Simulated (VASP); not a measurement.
**InP: structure and properties in VASP**

How well does PBE + D3(BJ) reproduce what experiment finds for InP? The cell is relaxed first, and properties follow on it. The steps: full relaxation (PBE + D3(BJ)), second relaxation, density, ELF and potential (PBE + D3(BJ)), band structure (PBE + D3(BJ)), density of states (PBE + D3(BJ)), zone-centre phonons (PBE + D3(BJ)), elastic constants (PBE + D3(BJ)), optical spectrum (PBE + D3(BJ)), core levels (PBE + D3(BJ)), band structure (PBE + D3(BJ) + SOC), band structure (HSE06) and band structure (TB-mBJ). The start is a cell from a database of measured crystal structures.

Main program and level: VASP 6.6.1; PBE with D3(BJ); plane waves and PAW (In_d, P), in the first sound run; inputs show where later runs differ.

The experiments to compare with:

“Universal growth of ultra-thin III–V semiconductor single crystals” (2020, pmc:7414113) reports for InP, zinc blende, by Raman, 532 nm excitation (bulk InP reference crystal): Raman mode (TO, bulk) 306 cm⁻¹ [bulk reference spectrum shown in the supplement; assignment to TO implied by order].

## Step 1: The starting structure

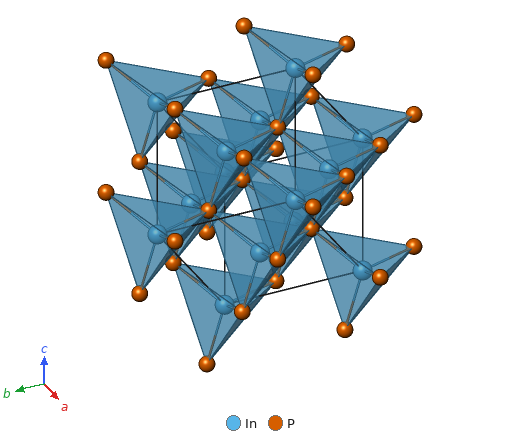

The cell as given, from a free direction (indium blue, phosphorus orange). This picture shows the conventional cell, with its axes. Some periodic images of atoms are drawn too.

## Step 2: Full relaxation (PBE + D3(BJ))

The start need not lie at this functional's minimum. ISIF = 3 frees volume, shape and positions, and EDIFFG sets the threshold on forces and stress at which the search stops. PBE, the usual starting point, adds the gradient of the density. A dispersion term adds the long-range attraction that semilocal functionals lack. D3 with Becke-Johnson damping keeps a finite attraction at short range.

Input file INCAR:

```
SYSTEM = InP
PREC = Accurate
ENCUT = 400
EDIFF = 1E-06
NELM = 100
ISMEAR = 0
SIGMA = 0.05
LREAL = .FALSE.
ALGO = Normal
GGA = PE
IVDW = 12
NBANDS = 15
LORBIT = 11
LWAVE = .FALSE.
LCHARG = .FALSE.
KPAR = 2
IBRION = 2
NSW = 60
ISIF = 3
EDIFFG = -0.01
```

Input file POSCAR:

```
InP
1.0
    0.0000000000      2.9343500000      2.9343500000
    2.9343500000      0.0000000000      2.9343500000
    2.9343500000      2.9343500000      0.0000000000
In P
1 1
Direct
    0.0000000000      0.0000000000      0.0000000000
    0.2500000000      0.2500000000      0.2500000000
```

Input file KPOINTS:

```
Automatic mesh
0
Gamma
7 7 7
0 0 0
```

PAW data sets: In_d and P (PBE family, release 64).

The run is started by

```bash
mpirun -np 2 vasp_std
```

What it wrote:

```text
[banner, memory and clock lines left out]
running    2 mpi-ranks, on    1 nodes
 distrk:  each k-point on    1 cores,    2 groups
 distr:  one band on    1 cores,    1 groups

 POSCAR found type information on POSCAR InP
 POSCAR found :  2 types and       2 ions
 LDA part: xc-table for (Slater+PW92), standard interpolation
 POSCAR, INCAR and KPOINTS ok, starting setup
 FFT: planning ... GRIDC
 FFT: planning ... GRID_SOFT
 FFT: planning ... GRID
 WAVECAR not read
 entering main loop
       N       E                     dE             d eps       ncg     rms          rms(c)
DAV:   1     0.106788348022E+03    0.10679E+03   -0.73236E+03   600   0.112E+03
DAV:   2    -0.144428123200E+01   -0.10823E+03   -0.10390E+03   635   0.282E+02
DAV:   3    -0.861496590073E+01   -0.71707E+01   -0.71299E+01   817   0.767E+01
DAV:   4    -0.879610515864E+01   -0.18114E+00   -0.18110E+00   726   0.131E+01
DAV:   5    -0.880353188904E+01   -0.74267E-02   -0.74265E-02   918   0.220E+00    0.565E+00
DAV:   6    -0.840863856559E+01    0.39489E+00   -0.64809E-01   929   0.137E+01    0.343E+00
DAV:   7    -0.837987236800E+01    0.28766E-01   -0.17240E-01   844   0.341E+00    0.126E+00
DAV:   8    -0.838025158745E+01   -0.37922E-03   -0.15931E-02   769   0.161E+00    0.344E-01
DAV:   9    -0.838091802833E+01   -0.66644E-03   -0.15324E-03   782   0.462E-01    0.170E-01
DAV:  10    -0.838104457402E+01   -0.12655E-03   -0.23998E-04   934   0.185E-01    0.119E-01
DAV:  11    -0.838111344889E+01   -0.68875E-04   -0.78775E-05   677   0.764E-02    0.244E-02
DAV:  12    -0.838111587669E+01   -0.24278E-05   -0.12814E-05   810   0.550E-02    0.158E-02
DAV:  13    -0.838111615378E+01   -0.27709E-06   -0.10227E-06   496   0.691E-03
   1 F= -.90057089E+01 E0= -.90057089E+01  d E =-.900571E+01
 curvature:   0.00 expect dE= 0.000E+00 dE for cont linesearch  0.000E+00
 trial: gam= 0.00000 g(F)=  0.688E-47 g(S)=  0.437E-02 ort = 0.000E+00 (trialstep = 0.100E+01)
 search vector abs. value=  0.437E-02
 bond charge predicted
       N       E                     dE             d eps       ncg     rms          rms(c)
DAV:   1    -0.844420448780E+01   -0.63089E-01   -0.11957E+00   747   0.223E+01    0.148E+00
DAV:   2    -0.840199739655E+01    0.42207E-01   -0.80087E-02   754   0.652E+00    0.534E-01
DAV:   3    -0.839450483090E+01    0.74926E-02   -0.20948E-02   782   0.313E+00    0.320E-01
DAV:   4    -0.839452058692E+01   -0.15756E-04   -0.11603E-03   628   0.315E-01    0.251E-01
DAV:   5    -0.839434517935E+01    0.17541E-03   -0.12109E-04   679   0.104E-01    0.107E-01
DAV:   6    -0.839431351744E+01    0.31662E-04   -0.52240E-05   886   0.799E-02    0.134E-02
DAV:   7    -0.839431527864E+01   -0.17612E-05   -0.65332E-06   710   0.334E-02    0.434E-03
DAV:   8    -0.839431558255E+01   -0.30391E-06   -0.51140E-07   328   0.142E-02
   2 F= -.90067381E+01 E0= -.90067381E+01  d E =-.102915E-02
 trial-energy change:   -0.001029  1 .order   -0.001033   -0.004372    0.002307
 step:   0.6546(harm=  0.6546)  dis= 0.00000  next Energy=    -9.007140 (dE=-0.143E-02)
 bond charge predicted
       N       E                     dE             d eps       ncg     rms          rms(c)
DAV:   1    -0.839653821681E+01   -0.22229E-02   -0.13952E-01   747   0.740E+00    0.527E-01
DAV:   2    -0.839140145854E+01    0.51368E-02   -0.98705E-03   754   0.238E+00    0.182E-01
DAV:   3    -0.839054242022E+01    0.85904E-03   -0.23367E-03   782   0.106E+00    0.113E-01
DAV:   4    -0.839054553515E+01   -0.31149E-05   -0.12848E-04   614   0.104E-01    0.862E-02
DAV:   5    -0.839053827380E+01    0.72613E-05   -0.14165E-05   727   0.352E-02    0.328E-02
DAV:   6    -0.839054181183E+01   -0.35380E-05   -0.52207E-06   914   0.266E-02    0.535E-03
DAV:   7    -0.839054087066E+01    0.94117E-06   -0.48849E-07   321   0.945E-03
   3 F= -.90071360E+01 E0= -.90071360E+01  d E =-.142701E-02
 curvature:  -0.33 expect dE=-0.292E-06 dE for cont linesearch -0.292E-06
 trial: gam= 0.00000 g(F)=  0.232E-47 g(S)=  0.892E-06 ort =-0.624E-04 (trialstep = 0.931E+00)
 search vector abs. value=  0.892E-06
 reached required accuracy - stopping structural energy minimisation
```

Run time: 16 s. Hardware: 2 MPI ranks of AMD EPYC 7R43, shared host; peak memory 0.26 GiB; 31 s of CPU time.

The logs omit lines about the potential files and the build; timing stands in the text.

Parts of OUTCAR (step 2):

```text
ion  position               nearest neighbor table
   1  0.000  0.000  0.000-   2 2.54   2 2.54   2 2.54   2 2.54
   2  0.250  0.250  0.250-   1 2.54   1 2.54   1 2.54   1 2.54

  LATTYP: Found a face centered cubic cell.
 ALAT       =     5.8687000000

 Subroutine GETGRP returns: Found 24 space group operations
 (whereof 24 operations were pure point group operations)

The static configuration has the point symmetry T_d .

 Found     20 irreducible k-points:

   k-points           NKPTS =     20   k-points in BZ     NKDIM =     20   number of bands    NBANDS=     15

   dimension x,y,z NGX =    28 NGY =   28 NGZ =   28
   dimension x,y,z NGXF=    56 NGYF=   56 NGZF=   56

   ENCUT  =  400.0 eV  29.40 Ry    5.42 a.u.   6.77  6.77  6.77*2*pi/ulx,y,z

   NELECT =      18.0000    total number of electrons

 k-points in reciprocal lattice and weights: Automatic mesh
   0.00000000  0.00000000  0.00000000       0.003
   0.14285714  0.00000000  0.00000000       0.023
   0.28571429  0.00000000  0.00000000       0.023
   0.42857143  0.00000000  0.00000000       0.023
   0.14285714  0.14285714  0.00000000       0.017
   0.28571429  0.14285714  0.00000000       0.070
   0.42857143  0.14285714  0.00000000       0.070
  -0.42857143  0.14285714  0.00000000       0.070
  -0.28571429  0.14285714  0.00000000       0.070
[...]
-0.42857143  0.42857143  0.14285714       0.070
  -0.28571429  0.42857143  0.14285714       0.070

 Edisp (eV)   -0.61242

 average (electrostatic) potential at core
       1 -95.7954       2 -82.8812

 E-fermi :   5.2601

 k-point     1 :       0.0000    0.0000    0.0000
  band No.  band energies     occupation
    ...
      5      -8.9913      2.00000
      6      -6.3895      2.00000
      7       5.0231      2.00000
      8       5.0231      2.00000
      9       5.0231      2.00000
     10       5.6489      0.00000
     11       9.1130      0.00000
     12       9.1130      0.00000
     13       9.1130      0.00000
     14      13.5311      0.00000
    ...

 k-point     2 :       0.1429    0.0000    0.0000
  band No.  band energies     occupation
    ...
      5      -8.9910      2.00000
      6      -6.1632      2.00000
      7       3.2110      2.00000
      8       4.7943      2.00000
      9       4.7943      2.00000
     10       6.6969      0.00000
     11       9.3396      0.00000
     12       9.4526      0.00000
     13       9.4526      0.00000
     14      13.7260      0.00000
    ...

 k-point     3 :       0.2857    0.0000    0.0000
  band No.  band energies     occupation
    ...
      5      -8.9870      2.00000
      6      -5.5494      2.00000
      7       1.1169      2.00000
      8       4.3809      2.00000
      9       4.3809      2.00000
     10       6.7184      0.00000
     11       9.8602      0.00000
     12       9.8602      0.00000
     13      10.7098      0.00000
     14      13.7493      0.00000
    ...

 Edisp (eV)   -0.61660

  Total      -0.00351    -0.00351    -0.00351     0.00000     0.00000    -0.00000
  in kB      -0.11000    -0.11000    -0.11000     0.00000     0.00000    -0.00000
  external pressure =       -0.11 kB  Pullay stress =        0.00 kB

  energy-cutoff  :      400.00
  volume of cell :       51.12
      direct lattice vectors                 reciprocal lattice vectors
    -0.000000000  2.945738747  2.945738747    -0.169736709  0.169736709  0.169736709
     2.945738747 -0.000000000  2.945738747     0.169736709 -0.169736709  0.169736709
     2.945738747  2.945738747 -0.000000000     0.169736709  0.169736709 -0.169736709

 POSITION                                       TOTAL-FORCE (eV/Angst)
 -----------------------------------------------------------------------------------
      0.00000      0.00000      0.00000        -0.000000     -0.000000     -0.000000
      1.47287      1.47287      1.47287         0.000000      0.000000      0.000000
 -----------------------------------------------------------------------------------
    total drift:                                0.000000      0.000000     -0.000000

  FREE ENERGIE OF THE ION-ELECTRON SYSTEM (eV)
  ---------------------------------------------------
  free  energy   TOTEN  =        -9.0071359577 eV

  energy  without entropy=       -9.0071359577  energy(sigma->0) =       -9.00713596

 reached required accuracy - stopping structural energy minimisation

 total charge
# of ion       s       p       d       tot
------------------------------------------
    1        0.826   0.752   9.898  11.476
    2        1.031   1.489   0.000   2.520
--------------------------------------------------
tot          1.857   2.241   9.898  13.995

[... 3 further parts left out ...]
```

The gap is read on the k-mesh alone, so it is an upper bound where the band edges lie off the mesh. The run keeps the 24 symmetry operations of its start, so it cannot find a distortion of lower symmetry.

The steps of the relaxation:

| step | energy less that of the first step (eV) | largest force (eV/Å) | pressure (GPa) | volume (Å³) |
| --- | --- | --- | --- | --- |
| 1 | 0.0000 | 0.0000 | 0.78 | 50.53 |
| 2 | -0.0010 | 0.0000 | -0.40 | 51.44 |
| 3 | -0.0014 | 0.0000 | -0.01 | 51.12 |

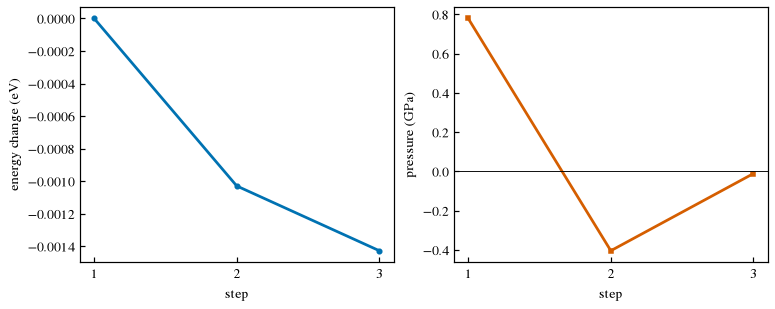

Energy and pressure along the relaxation.

| conventional cell, symmetrised | before | after | change |
| --- | --- | --- | --- |
| a (Å) | 5.869 | 5.891 | +0.4 % |
| b (Å) | 5.869 | 5.891 | +0.4 % |
| c (Å) | 5.869 | 5.891 | +0.4 % |
| volume (Å³/atom) | 25.27 | 25.56 | +1.2 % |

Final coordinates:

```xyz
2
Lattice="0.0000 2.9457 2.9457 2.9457 0.0000 2.9457 2.9457 2.9457 0.0000" Properties=species:S:1:pos:R:3 pbc="T T T"
In    0.0000    0.0000    0.0000
P     1.4729    1.4729    1.4729
```

This step gave:

```yaml
electrons: 18
bands: 15
irreducible_k_points: 20
symmetry_operations: 24
free_energy_toten: -9.007 eV
fermi_energy: 5.260 eV
pressure: -0.01100 GPa
metallic: no
valence_top_at_k: 0, 0, 0
conduction_bottom_at_k: 0, 0, 0
least_direct_gap_at_k: 0, 0, 0
scf_cycles_over_all_ionic_steps: 28
gap_on_the_k_mesh: 0.6258 eV
least_direct_gap_on_the_k_mesh: 0.6258 eV
```

It ends with forces that vanish by symmetry and a pressure of -0.01 GPa. The volume lies +1.2 % from that of the database's start.

## Step 3: Second relaxation

The basis stayed that of the start cell while the cell moved. A rerun from the cell reached resets it; the error of the finite cutoff stays.

INCAR is that of step 2.

Input file POSCAR:

```
InP
1.0
    0.0000000000      2.9457387471      2.9457387471
    2.9457387471      0.0000000000      2.9457387471
    2.9457387471      2.9457387471      0.0000000000
In P
1 1
Direct
    0.0000000000      0.0000000000      0.0000000000
    0.2500000000      0.2500000000      0.2500000000
```

KPOINTS is that of step 2.

The run is started by

```bash
mpirun -np 2 vasp_std
```

What it wrote:

```text
[... set-up lines as in an earlier step ...]
 entering main loop
       N       E                     dE             d eps       ncg     rms          rms(c)
DAV:   1     0.104660001602E+03    0.10466E+03   -0.73123E+03   600   0.112E+03
DAV:   2    -0.205781064989E+01   -0.10672E+03   -0.10282E+03   663   0.277E+02
DAV:   3    -0.863102904663E+01   -0.65732E+01   -0.65452E+01   782   0.727E+01
DAV:   4    -0.879805659165E+01   -0.16703E+00   -0.16697E+00   736   0.131E+01
DAV:   5    -0.880809943533E+01   -0.10043E-01   -0.10043E-01   922   0.267E+00    0.556E+00
DAV:   6    -0.841692068113E+01    0.39118E+00   -0.64572E-01   921   0.135E+01    0.336E+00
DAV:   7    -0.838946723078E+01    0.27453E-01   -0.17000E-01   837   0.334E+00    0.125E+00
DAV:   8    -0.838991922463E+01   -0.45199E-03   -0.15563E-02   783   0.158E+00    0.327E-01
DAV:   9    -0.839056152746E+01   -0.64230E-03   -0.14630E-03   803   0.456E-01    0.168E-01
DAV:  10    -0.839070570728E+01   -0.14418E-03   -0.25287E-04   912   0.189E-01    0.118E-01
DAV:  11    -0.839077903681E+01   -0.73330E-04   -0.10208E-04   691   0.897E-02    0.388E-02
DAV:  12    -0.839077947549E+01   -0.43868E-06   -0.10082E-05   782   0.438E-02    0.146E-02
DAV:  13    -0.839077977410E+01   -0.29861E-06   -0.11218E-06   593   0.630E-03
   1 F= -.90073749E+01 E0= -.90073749E+01  d E =-.900737E+01
 curvature:   0.00 expect dE= 0.000E+00 dE for cont linesearch  0.000E+00
 trial: gam= 0.00000 g(F)=  0.887E-48 g(S)=  0.251E-07 ort = 0.000E+00 (trialstep = 0.100E+01)
 search vector abs. value=  0.252E-07
 reached required accuracy - stopping structural energy minimisation
```

Run time: 9.6 s. Hardware: 2 MPI ranks; peak memory 0.26 GiB; 18 s of CPU time.

From OUTCAR (step 3):

```text
  LATTYP: Found a face centered cubic cell.
 ALAT       =     5.8914774942

The static configuration has the point symmetry T_d .

 Found     20 irreducible k-points:

   ENCUT  =  400.0 eV  29.40 Ry    5.42 a.u.   6.79  6.79  6.79*2*pi/ulx,y,z

   NELECT =      18.0000    total number of electrons

 E-fermi :   5.2599

 k-point     1 :       0.0000    0.0000    0.0000
  band No.  band energies     occupation
    ...
      5      -8.9915      2.00000
      6      -6.3896      2.00000
      7       5.0230      2.00000
      8       5.0230      2.00000
      9       5.0230      2.00000
     10       5.6487      0.00000
     11       9.1130      0.00000
     12       9.1130      0.00000
     13       9.1130      0.00000
     14      13.5306      0.00000
    ...

 k-point     2 :       0.1429    0.0000    0.0000
  band No.  band energies     occupation
    ...
      5      -8.9912      2.00000
      6      -6.1634      2.00000
      7       3.2109      2.00000
      8       4.7942      2.00000
      9       4.7942      2.00000
     10       6.6968      0.00000
     11       9.3394      0.00000
     12       9.4526      0.00000
     13       9.4527      0.00000
     14      13.7260      0.00000
    ...

 Edisp (eV)   -0.61660

  Total       0.00059     0.00059     0.00059     0.00000     0.00000     0.00000
  in kB       0.01847     0.01847     0.01847     0.00000     0.00000     0.00000
  external pressure =        0.02 kB  Pullay stress =        0.00 kB

  energy-cutoff  :      400.00
  volume of cell :       51.12
      direct lattice vectors                 reciprocal lattice vectors
     0.000000000  2.945738747  2.945738747    -0.169736709  0.169736709  0.169736709
     2.945738747  0.000000000  2.945738747     0.169736709 -0.169736709  0.169736709
     2.945738747  2.945738747  0.000000000     0.169736709  0.169736709 -0.169736709

 POSITION                                       TOTAL-FORCE (eV/Angst)
 -----------------------------------------------------------------------------------
      0.00000      0.00000      0.00000        -0.000000      0.000000      0.000000
      1.47287      1.47287      1.47287         0.000000     -0.000000     -0.000000
 -----------------------------------------------------------------------------------
    total drift:                                0.000000      0.000000      0.000000

  FREE ENERGIE OF THE ION-ELECTRON SYSTEM (eV)
  ---------------------------------------------------
  free  energy   TOTEN  =        -9.0073748612 eV

  energy  without entropy=       -9.0073748612  energy(sigma->0) =       -9.00737486

 total charge
# of ion       s       p       d       tot
------------------------------------------
    1        0.826   0.752   9.898  11.476
    2        1.031   1.489   0.000   2.520
--------------------------------------------------
tot          1.857   2.241   9.898  13.996

[... 5 parts as in an earlier step ...]

[... 6 further parts left out ...]
```

Little changed from the start: no atom moved by 0.005 Å and no cell edge by 0.1 %.

This step gave:

- pressure: 0.001847 GPa
- SCF cycles over all ionic steps: 13
- gap on the k-mesh: 0.6257 eV
- least direct gap on the k-mesh: 0.6257 eV

It ends with forces that vanish by symmetry and a pressure of 0.00 GPa. The volume moved by under 0.01 %: the run met its threshold at the first step.

(Part 1 of 5 ends here.)

[Lines on the potential files, build, host, timing and source positions are cut from VASP's logs without a mark.]

[Logs are printed without paths, hosts, clocks, repeated set-up lines and the standing remarks that a program may print on its own settings, such as how far it seeks lower states.]

[Hosts, paths, dates, database ids (printed as entryN), source tags and the programs' standing remarks are cut or masked in the printed files.]

[A measured line is paired with the nearest computed mode of its activity, which favours agreement.]

[In band tables of VASP the shares of atoms and orbitals are scaled to a sum of 1 inside the atoms' spheres.]
